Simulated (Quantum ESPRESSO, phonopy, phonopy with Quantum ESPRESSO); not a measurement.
# Grüneisen parameters and expansion of CdSe (F-43m), part 6 of 6

Aim: how the vibrations of CdSe shift with volume, and the expansion that follows. The starting cell is a computed one from a database.

Quantum ESPRESSO 7.5; DFT LDA, scalar-relativistic, plane waves, GBRV ultrasoft pseudopotentials.

So far. Step 16 (Lattice dynamics at this volume, V/V0 1.03): The time given is that of the 2 pw.x runs on displaced cells behind this step.

## Step 17: Self-consistent run, V/V0 0.97

A tight ground state at this cell gives the energy of this member; its pressure is the stress at this cutoff, which can carry an offset from the finite basis.

This step: DFT LDA, scalar-relativistic, plane waves, GBRV ultrasoft pseudopotentials (Quantum ESPRESSO 7.5).

System of this step: CdSe. The structure is cubic, space group F-43m (No. 216). The conventional cell has a = 5.954 Å, b = 5.954 Å, c = 5.954 Å, α = 90.00°, β = 90.00°, γ = 90.00°. Nearest to Cd lie 4 Se at 2.58 Å. Nearest to Se lie 4 Cd at 2.58 Å. Farther neighbours and most contacts between anions are not listed.

The input, scf.in:

```
&control
   calculation = 'scf'
   prefix = 'x'
   outdir = './tmp'
   pseudo_dir = './pseudo'
   tprnfor = .true.
   tstress = .true.
/
&system
   ibrav = 0
   nat = 2
   ntyp = 2
   ecutwfc = 40.0
   ecutrho = 240.0
   occupations = 'smearing'
   smearing = 'gaussian'
   degauss = 0.002
/
&electrons
   conv_thr = 1.0d-12
   mixing_beta = 0.7
   electron_maxstep = 100
/
ATOMIC_SPECIES
 Cd    112.4140  Cd.upf
 Se     78.9710  Se.upf
CELL_PARAMETERS angstrom
     0.000000000    2.977130471    2.977130471
     2.977130471    0.000000000    2.977130471
     2.977130471    2.977130471    0.000000000
ATOMIC_POSITIONS crystal
 Cd     0.000000000   0.000000000   0.000000000
 Se     0.750000000   0.750000000   0.750000000
K_POINTS automatic
 10 10 10 0 0 0
```

Command:

```console
$ OMP_NUM_THREADS=1 mpirun -n 8 pw.x -nk 8 -in scf.in > scf.out
```

The log of the run:

```text
[banner, memory and clock lines left out]
Program PWSCF v.7.5

     Message from routine setup:
     using ibrav=0 with symmetry is DISCOURAGED, use correct ibrav instead

     G-vector sticks info

     bravais-lattice index     =            0
     lattice parameter (alat)  =       7.9563  a.u.
     unit-cell volume          =     356.1395 (a.u.)^3
     number of atoms/cell      =            2
     number of atomic types    =            2
[...]
Computing stress (Cartesian axis) and pressure

     negative rho (up, down):  2.172E-02 0.000E+00
          total   stress  (Ry/bohr**3)                   (kbar)     P=       17.63
   0.00011987   0.00000000   0.00000000           17.63        0.00        0.00
   0.00000000   0.00011987   0.00000000            0.00       17.63        0.00
   0.00000000   0.00000000   0.00011987            0.00        0.00       17.63

     XML data file, charge density, pseudopotentials, collected wavefunctions
[key lines of the parts left out:]
!    total energy              =    -157.78571948 Ry
the Fermi energy is     5.9743 ev
convergence has been achieved in  15 iterations
```

It took 6.2 s on 8 MPI ranks of Intel Xeon at 2.70GHz, shared host; 48 s of CPU time.

The run ends at a pressure of 1.76 GPa.

## Step 18: A displaced supercell

One atom (for the harmonic constants) or a pair of atoms (for the cubic ones) is moved by a few hundredths of an ångström; the forces on all atoms give a column of force constants. The threshold is tight because the forces are small.

System of this step: CdSe. It takes space group Cm (No. 8, monoclinic). Conventional cell: a = 14.585 Å, b = 8.421 Å, c = 8.421 Å, α = 90.00°, β = 125.26°, γ = 90.00°. Cd has 4 Se at 2.56 to 2.59 Å nearest. Nearest to Cd lie 4 Se at 2.58 Å. Cd has 4 Se at 2.58 Å nearest. Nearest to Cd lie 4 Se at 2.58 Å. Farther neighbours and most contacts between anions are not listed.

The input, disp-00001.in:

```
&control
   calculation = 'scf'
   prefix = 'x'
   outdir = './tmp'
   pseudo_dir = './pseudo'
   tprnfor = .true.
   disk_io = 'none'
/
&system
   ibrav = 0
   nat = 16
   ntyp = 2
   ecutwfc = 40.0
   ecutrho = 240.0
   occupations = 'smearing'
   smearing = 'gaussian'
   degauss = 0.002
/
&electrons
   conv_thr = 1.0d-11
   mixing_beta = 0.7
   electron_maxstep = 100
/
ATOMIC_SPECIES
 Cd    112.4140  Cd.upf
 Se     78.9710  Se.upf
CELL_PARAMETERS angstrom
     0.000000000    5.954260943    5.954260943
     5.954260943    0.000000000    5.954260943
     5.954260943    5.954260943    0.000000000
ATOMIC_POSITIONS crystal
 Cd     0.002375129   0.000000000   0.000000000
 Cd     0.500000000   0.000000000   0.000000000
 Cd     0.000000000   0.500000000   0.000000000
 Cd     0.500000000   0.500000000   0.000000000
 Cd     0.000000000   0.000000000   0.500000000
 Cd     0.500000000   0.000000000   0.500000000
 Cd     0.000000000   0.500000000   0.500000000
 Cd     0.500000000   0.500000000   0.500000000
 Se     0.375000000   0.375000000   0.375000000
 Se     0.875000000   0.375000000   0.375000000
 Se     0.375000000   0.875000000   0.375000000
 Se     0.875000000   0.875000000   0.375000000
 Se     0.375000000   0.375000000   0.875000000
 Se     0.875000000   0.375000000   0.875000000
 Se     0.375000000   0.875000000   0.875000000
 Se     0.875000000   0.875000000   0.875000000
K_POINTS automatic
 4 4 4 0 0 0
```

Command:

```console
$ OMP_NUM_THREADS=1 mpirun -n 4 pw.x -nk 4 -in disp-00001.in > disp-00001.out
```

The log of the run:

```text
[banner, memory and clock lines left out]
Program PWSCF v.7.5

     Message from routine setup:
     using ibrav=0 with symmetry is DISCOURAGED, use correct ibrav instead

     G-vector sticks info

     bravais-lattice index     =            0
     lattice parameter (alat)  =      15.9126  a.u.
     unit-cell volume          =    2849.1164 (a.u.)^3
     number of atoms/cell      =           16
     number of atomic types    =            2
[...]
atom    2 type  1   force =    -0.00000372    0.00048921    0.00048921
     atom    3 type  1   force =     0.00025555   -0.00028081    0.00023360
[...]
atom   15 type  2   force =    -0.00181623    0.00174337    0.00174337
     atom   16 type  2   force =     0.00166665    0.00162561    0.00162561

     Total force =     0.006739     Total SCF correction =     0.000006
     Message from routine punch:
     Nothing written, as per user request (disk_io='none')
[key lines of the parts left out:]
!    total energy              =   -1262.28509598 Ry
the Fermi energy is     5.9912 ev
convergence has been achieved in  14 iterations
```

The job ended after 6.8 min (4 MPI ranks).

## Step 19: Lattice dynamics at this volume, V/V0 0.97

This step: DFT LDA, scalar-relativistic, plane waves, GBRV ultrasoft pseudopotentials (phonopy with Quantum ESPRESSO 4.10.0 / 7.5).

The job ended after 6.8 min (8 threads; 54 min of CPU time).

Phonopy, no LO-TO term. The phonon branches at the labelled points (cm⁻¹):

| point | branch 1 | branch 2 | branch 3 | branch 4 | branch 5 | branch 6 |
| --- | --- | --- | --- | --- | --- | --- |
| Γ | 0 | 0 | 0 | 185 | 185 | 185 |
| X | 35 | 35 | 150 | 187 | 204 | 204 |
| U | 33 | 67 | 137 | 183 | 201 | 211 |
| jump to K | 33 | 67 | 137 | 183 | 201 | 211 |
| Γ | 0 | 0 | 0 | 185 | 185 | 185 |
| L | 29 | 29 | 128 | 194 | 194 | 202 |
| W | 48 | 67 | 134 | 179 | 207 | 208 |
| X | 35 | 35 | 150 | 187 | 204 | 204 |

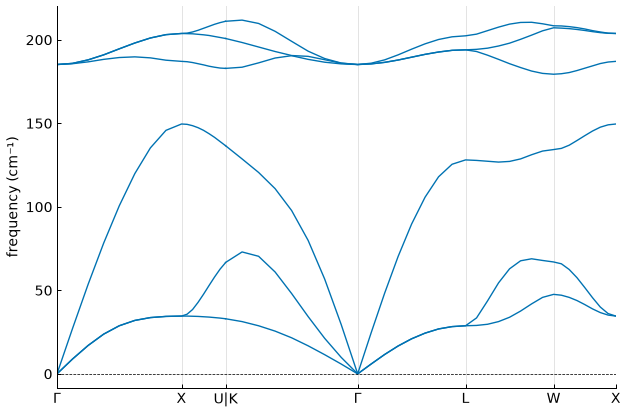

Phonon branches along the path.

No mode is imaginary beyond numerical noise along the path. The highest zone-centre mode (no LO–TO term) moved by +5.6 % for a volume change of -3.0 %.

The time given is that of the 2 pw.x runs on displaced cells behind this step.

## Step 20: Ground state at this cell, V/V0 1.05

A tight ground state at this cell gives the energy of this member; its pressure is the stress at this cutoff, which can carry an offset from the finite basis.

This step: DFT LDA, scalar-relativistic, plane waves, GBRV ultrasoft pseudopotentials (Quantum ESPRESSO 7.5).

System of this step: CdSe. The structure is cubic, space group F-43m (No. 216). Conventional cell: a = 6.114 Å, b = 6.114 Å, c = 6.114 Å, α = 90.00°, β = 90.00°, γ = 90.00°. Nearest to Cd lie 4 Se at 2.65 Å. Nearest to Se lie 4 Cd at 2.65 Å. Farther neighbours and most contacts between anions are not listed.

scf.in, as its differences from that of step 17:

```diff
@@ -27,5 +27,5 @@
 CELL_PARAMETERS angstrom
-     0.000000000    2.977130471    2.977130471
-     2.977130471    0.000000000    2.977130471
-     2.977130471    2.977130471    0.000000000
+     0.000000000    3.056823683    3.056823683
+     3.056823683    0.000000000    3.056823683
+     3.056823683    3.056823683    0.000000000
 ATOMIC_POSITIONS crystal
```

Command:

```console
$ OMP_NUM_THREADS=1 mpirun -n 8 pw.x -nk 8 -in scf.in > scf.out
```

The log of the run:

```text
[banner, memory and clock lines left out]
Program PWSCF v.7.5

     Message from routine setup:
     using ibrav=0 with symmetry is DISCOURAGED, use correct ibrav instead

     G-vector sticks info

     bravais-lattice index     =            0
     lattice parameter (alat)  =       8.1693  a.u.
     unit-cell volume          =     385.5119 (a.u.)^3
     number of atoms/cell      =            2
     number of atomic types    =            2
[...]
Computing stress (Cartesian axis) and pressure

     negative rho (up, down):  2.105E-02 0.000E+00
          total   stress  (Ry/bohr**3)                   (kbar)     P=      -26.65
  -0.00018115   0.00000000   0.00000000          -26.65        0.00        0.00
   0.00000000  -0.00018115   0.00000000            0.00      -26.65        0.00
   0.00000000   0.00000000  -0.00018115            0.00        0.00      -26.65

     XML data file, charge density, pseudopotentials, collected wavefunctions
[key lines of the parts left out:]
!    total energy              =    -157.78494862 Ry
the Fermi energy is     4.9483 ev
convergence has been achieved in  14 iterations
```

Elapsed: 7.2 s, on 8 MPI ranks.

The run ends at a pressure of -2.67 GPa.

## Step 21: A displaced supercell

One atom (for the harmonic constants) or a pair of atoms (for the cubic ones) is moved by a few hundredths of an ångström; the forces on all atoms give a column of force constants. The threshold is tight because the forces are small.

System of this step: CdSe. It takes space group Cm (No. 8, monoclinic). Conventional cell: a = 14.975 Å, b = 8.646 Å, c = 8.646 Å, α = 90.00°, β = 125.26°, γ = 90.00°. Cd has 4 Se at 2.63 to 2.66 Å nearest. Cd has 4 Se at 2.65 Å nearest. Nearest to Cd lie 4 Se at 2.65 Å. Nearest to Cd lie 4 Se at 2.65 Å. Farther neighbours and most contacts between anions are not listed.

disp-00001.in, as its differences from that of step 18:

```diff
@@ -27,7 +27,7 @@
 CELL_PARAMETERS angstrom
-     0.000000000    5.954260943    5.954260943
-     5.954260943    0.000000000    5.954260943
-     5.954260943    5.954260943    0.000000000
+     0.000000000    6.113647366    6.113647366
+     6.113647366    0.000000000    6.113647366
+     6.113647366    6.113647366    0.000000000
 ATOMIC_POSITIONS crystal
- Cd     0.002375129   0.000000000   0.000000000
+ Cd     0.002313208   0.000000000   0.000000000
  Cd     0.500000000   0.000000000   0.000000000
```

Command:

```console
$ OMP_NUM_THREADS=1 mpirun -n 4 pw.x -nk 4 -in disp-00001.in > disp-00001.out
```

The log of the run:

```text
[banner, memory and clock lines left out]
Program PWSCF v.7.5

     Message from routine setup:
     using ibrav=0 with symmetry is DISCOURAGED, use correct ibrav instead

     G-vector sticks info

     bravais-lattice index     =            0
     lattice parameter (alat)  =      16.3386  a.u.
     unit-cell volume          =    3084.0950 (a.u.)^3
     number of atoms/cell      =           16
     number of atomic types    =            2
[...]
atom    2 type  1   force =    -0.00000262    0.00046558    0.00046558
     atom    3 type  1   force =     0.00024446   -0.00029145    0.00022037
[...]
atom   15 type  2   force =    -0.00120774    0.00123234    0.00123234
     atom   16 type  2   force =     0.00109336    0.00113740    0.00113740

     Total force =     0.004988     Total SCF correction =     0.000003
     Message from routine punch:
     Nothing written, as per user request (disk_io='none')
[key lines of the parts left out:]
!    total energy              =   -1262.27894315 Ry
the Fermi energy is     4.9506 ev
convergence has been achieved in  14 iterations
```

Elapsed: 6.9 min, on 4 MPI ranks.

## Step 22: Lattice dynamics at this volume, V/V0 1.05

This step: DFT LDA, scalar-relativistic, plane waves, GBRV ultrasoft pseudopotentials (phonopy with Quantum ESPRESSO 4.10.0 / 7.5).

It took 7.5 min on 8 threads; 58 min of CPU time.

Phonopy, no LO-TO term. The phonon branches at the labelled points (cm⁻¹):

| point | branch 1 | branch 2 | branch 3 | branch 4 | branch 5 | branch 6 |
| --- | --- | --- | --- | --- | --- | --- |
| Γ | 0 | 0 | 0 | 160 | 160 | 160 |
| X | 47 | 47 | 136 | 167 | 174 | 174 |
| U | 45 | 73 | 122 | 162 | 172 | 182 |
| jump to K | 45 | 73 | 122 | 162 | 172 | 182 |
| Γ | 0 | 0 | 0 | 160 | 160 | 160 |
| L | 38 | 38 | 121 | 166 | 166 | 177 |
| W | 55 | 75 | 119 | 160 | 178 | 179 |
| X | 47 | 47 | 136 | 167 | 174 | 174 |

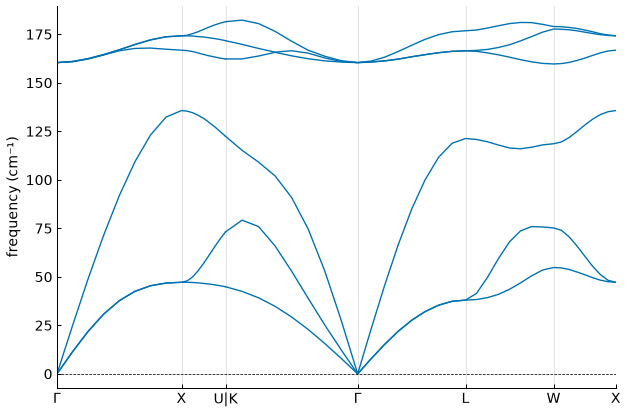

Phonon branches along the path.

No mode is imaginary beyond numerical noise along the path. The highest zone-centre mode (no LO–TO term) moved by -8.6 % for a volume change of +5.0 %.

The time given is that of the 2 pw.x runs on displaced cells behind this step.

## Step 23: How the modes move with volume

This step: DFT LDA, scalar-relativistic, plane waves, GBRV ultrasoft pseudopotentials (phonopy 4.10.0).

Numbers from this step:

```
share of modes with a negative Grüneisen parameter : 0.333
```

Mean Grüneisen, by row:

| T (K) | heat-capacity-weighted mean | root mean square |
| --- | --- | --- |
| 50 | -1.308 | 2.48 |
| 100 | -0.236 | 2.213 |
| 200 | 0.11 | 2.134 |
| 300 | 0.176 | 2.119 |
| 500 | 0.21 | 2.112 |
| 800 | 0.222 | 2.109 |

Table of mean mode Grueneisen parameter by wavenumber:

| wavenumber (cm⁻¹) | mean mode Grueneisen parameter |
| --- | --- |
| 3.3 | - |
| 23.3 | -3.48 |
| 43.4 | -2.76 |
| 70.0 | -1.01 |
| 90.0 | 0.928 |
| 110.1 | 0.944 |
| 130.1 | 1.37 |
| 156.8 | - |
| 176.8 | 1.65 |
| 196.8 | 1.88 |

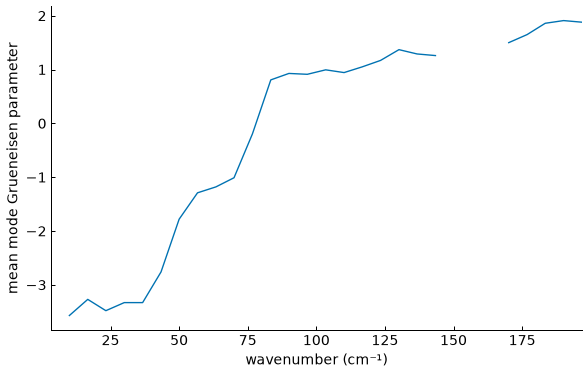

Mean mode Grueneisen parameter against wavenumber.

Volume series, by row:

| V/V0 | V (Å³/atom) | pressure (GPa) | E - E0 (meV/atom) | gap (eV) | zero-point energy (meV/atom) | lowest on the path (cm⁻¹) | highest at Gamma without the LO-TO term (cm⁻¹) |
| --- | --- | --- | --- | --- | --- | --- | --- |
| 0.97 | 26.39 | 1.763 | 5.199 | 0.423 | 24.41 | 0 | 185.2 |
| 0.985 | 26.8 | 0.77 | 1.387 | 0.394 | 23.98 | 0 | 180.3 |
| 1 | 27.2 | -0.141 | 0 | 0.365 | 23.55 | 0 | 175.5 |
| 1.015 | 27.61 | -0.974 | 0.842 | 0.336 | 23.11 | 0 | 170.8 |
| 1.03 | 28.02 | -1.741 | 3.69 | 0.308 | 22.7 | 0 | 166.3 |
| 1.05 | 28.56 | -2.665 | 10.44 | 0.271 | 22.13 | 0 | 160.4 |

Table of optical frequency at Gamma without the LO-TO term, mode 4 by V/V0:

| V/V0 | optical frequency at Gamma without the LO-TO term, mode 4 (cm⁻¹) |
| --- | --- |
| 0.9700 | 185 |
| 0.9850 | 180 |
| 1.0000 | 175 |
| 1.0150 | 171 |
| 1.0300 | 166 |
| 1.0500 | 160 |

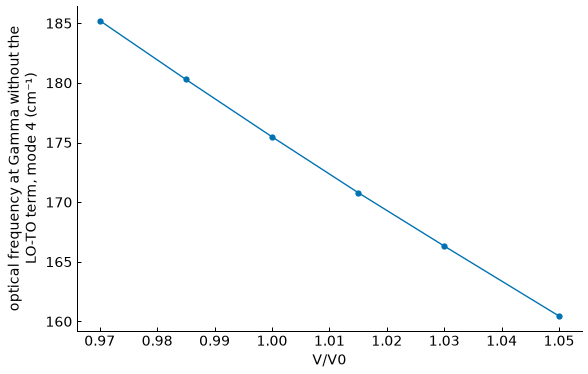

Optical frequency at Gamma without the LO-TO term, mode 4 against V/V0.

Grüneisen at points, by row:

| point | branch | frequency (cm⁻¹) | mode Grüneisen parameter |
| --- | --- | --- | --- |
| Γ | 4 | 175.5 | 1.8 |
| X | 1 | 40.6 | -4.07 |
| X | 3 | 144.1 | 1.24 |
| X | 4 | 179.1 | 1.45 |
| X | 5 | 192.1 | 1.97 |
| U | 1 | 38.6 | -4.03 |
| U | 2 | 69.7 | -1.24 |
| U | 3 | 130.9 | 1.39 |
| U | 4 | 174.7 | 1.5 |
| U | 5 | 189.3 | 1.96 |
| U | 6 | 199.4 | 1.89 |
| K | 1 | 38.6 | -4.03 |
| K | 2 | 69.7 | -1.24 |
| K | 3 | 130.9 | 1.39 |
| K | 4 | 174.7 | 1.5 |
| K | 5 | 189.3 | 1.96 |
| K | 6 | 199.4 | 1.89 |
| L | 1 | 33 | -3.58 |
| L | 3 | 125.5 | 0.69 |
| L | 4 | 183.2 | 1.92 |
| L | 6 | 192.2 | 1.7 |
| W | 1 | 51 | -1.9 |
| W | 2 | 70.6 | -1.5 |
| W | 3 | 128.1 | 1.57 |
| W | 4 | 171.6 | 1.47 |
| W | 5 | 195.6 | 1.92 |
| W | 6 | 196.8 | 1.91 |

The printed pressures lie 0.23 GPa below −dE/dV of the same runs on average, in a series that spans 4.4 GPa: energy and stress disagree, as they do when the basis is incomplete, so the pressures are not converged.

## Step 24: Quasi-harmonic fit by phonopy

This step gave:

* volume expansion coefficient at 300 K: 5.13 1e-6/K
* isothermal bulk modulus at 300 K: 52.6 GPa
* C_P at 300 K: 24.05 J/mol-atom/K
* Grüneisen parameter at 300 K: 0.185

Table of energy (each curve on its own zero) by volume; values in meV/atom:

| volume (Å³/atom) | static | F at 0 K | F at 300 K | F at 900 K |
| --- | --- | --- | --- | --- |
| 26.387 | 5.2 | 6.3 | 5.83 | 6.6 |
| 26.795 | 1.39 | 2.05 | 2.06 | 3.13 |
| 27.203 | 0 | 0.23 | 0.45 | 1.26 |
| 27.611 | 0.84 | 0.64 | 0.86 | 0.99 |
| 28.019 | 3.69 | 3.08 | 3.27 | 2.71 |
| 28.564 | 10.4 | 9.26 | 9.09 | 6.87 |

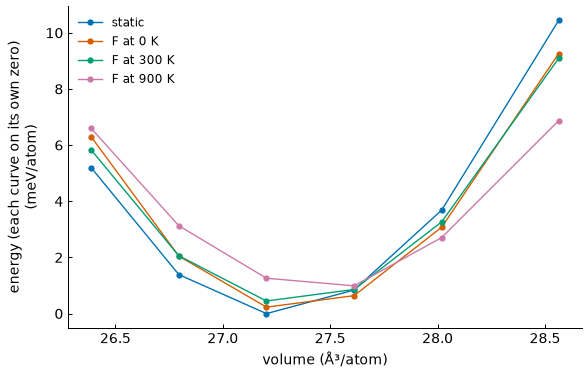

Energy (each curve on its own zero) against volume.

Phonopy-qha, vinet fit of F(V) at each temperature; no electronic free energy. Qha vinet, by row:

| T (K) | fitted volume (Å³/atom) | alpha_V (1e-6/K) | B_T (GPa) | C_P (J/mol-atom/K) | Grueneisen |
| --- | --- | --- | --- | --- | --- |
| 100 | 27.3 | -4.76 | 55.9 | 18.49 | -0.2368 |
| 150 | 27.3 | 0.48 | 55.09 | 21.64 | 0.0202 |
| 200 | 27.3 | 2.94 | 54.26 | 22.99 | 0.1141 |
| 250 | 27.31 | 4.28 | 53.43 | 23.67 | 0.159 |
| 300 | 27.31 | 5.13 | 52.6 | 24.05 | 0.1847 |
| 350 | 27.32 | 5.74 | 51.78 | 24.29 | 0.2015 |
| 400 | 27.33 | 6.22 | 50.95 | 24.44 | 0.2136 |
| 450 | 27.34 | 6.63 | 50.13 | 24.55 | 0.223 |
| 500 | 27.35 | 6.99 | 49.32 | 24.63 | 0.2309 |
| 550 | 27.36 | 7.34 | 48.51 | 24.69 | 0.2377 |
| 600 | 27.37 | 7.67 | 47.7 | 24.74 | 0.244 |
| 650 | 27.38 | 7.99 | 46.9 | 24.78 | 0.2498 |
| 700 | 27.39 | 8.31 | 46.1 | 24.81 | 0.2552 |
| 750 | 27.4 | 8.65 | 45.31 | 24.84 | 0.2607 |
| 800 | 27.41 | 8.98 | 44.52 | 24.86 | 0.2662 |
| 850 | 27.43 | 9.32 | 43.74 | 24.88 | 0.2712 |

Volume expansion coefficient, phonopy-qha, Vinet against temperature:

| temperature (K) | volume expansion coefficient, phonopy-qha, Vinet (1e-6/K) |
| --- | --- |
| 75 | -9.3 |
| 125 | -1.61 |
| 175 | 1.92 |
| 225 | 3.69 |
| 275 | 4.74 |
| 300 | 5.13 |
| 350 | 5.74 |
| 400 | 6.22 |
| 450 | 6.63 |
| 500 | 6.99 |
| 550 | 7.34 |
| 600 | 7.67 |
| 650 | 7.99 |
| 675 | 8.15 |
| 725 | 8.48 |
| 775 | 8.81 |
| 825 | 9.15 |
| 875 | 9.5 |

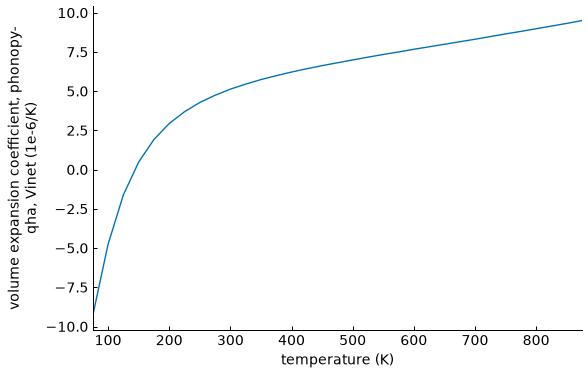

Volume expansion coefficient, phonopy-qha, Vinet, plotted against temperature.

The fit gives a volume expansion of 5.13 × 10⁻⁶/K at 300 K.

## Step 25: What came out

* volume expansion coefficient at 300 K: 5.13 1e-6/K
* isothermal bulk modulus at 300 K: 52.6 GPa
* C_P at 300 K: 24.05 J/mol-atom/K
* Grüneisen parameter at 300 K: 0.185
* mean mode Grüneisen parameter at 300 K: 0.176

Near room temperature CdSe expands by 5.13 × 10⁻⁶/K in volume by LDA, with C_P = 24.1 J/(mol K) per mole of atoms and B_T = 52.6 GPa. At low temperature the volume shrinks on warming, because modes with negative Grüneisen parameters outweigh the rest; the coefficient turns positive near 150 K. C_P at room temperature is 96 % of the classical 3R an atom. The heat-capacity-weighted Grüneisen parameter goes from -1.31 at 50 K to 0.222 at 800 K; 33 % of the modes stiffen on expansion. Weighting γ by the density of states and each mode's heat capacity at 300 K, the lowest third of the frequency range (cuts at 70 and 140 cm⁻¹) pulls the cell inward, while the rest pushes it outward. Among the labelled points γ is largest for branch 5 at X (192 cm⁻¹, 2.0) and most negative for branch 1 at X (40.6 cm⁻¹, -4.1). The printed pressures lie 0.23 GPa below −dE/dV of the same runs on average, in a series that spans 4.4 GPa: energy and stress disagree, as they do when the basis is incomplete, so the pressures are not converged. The supercell is 7.1 Å across at its narrowest and was not tested against a larger one: only its own wavevectors are exact, and acoustic branches between them, with the entropy at low temperature, can be off.

[Logs are printed without paths, hosts, clocks, repeated set-up lines and the standing remarks that a program may print on its own settings, such as how far it seeks lower states.]

[Hosts, paths, dates, database ids (printed as entryN), source tags and the programs' standing remarks are cut or masked in the printed files.]

[A step with changed settings may run another functional than the one named; its input shows which.]

[Of the runs on displaced cells, only some may be shown.]
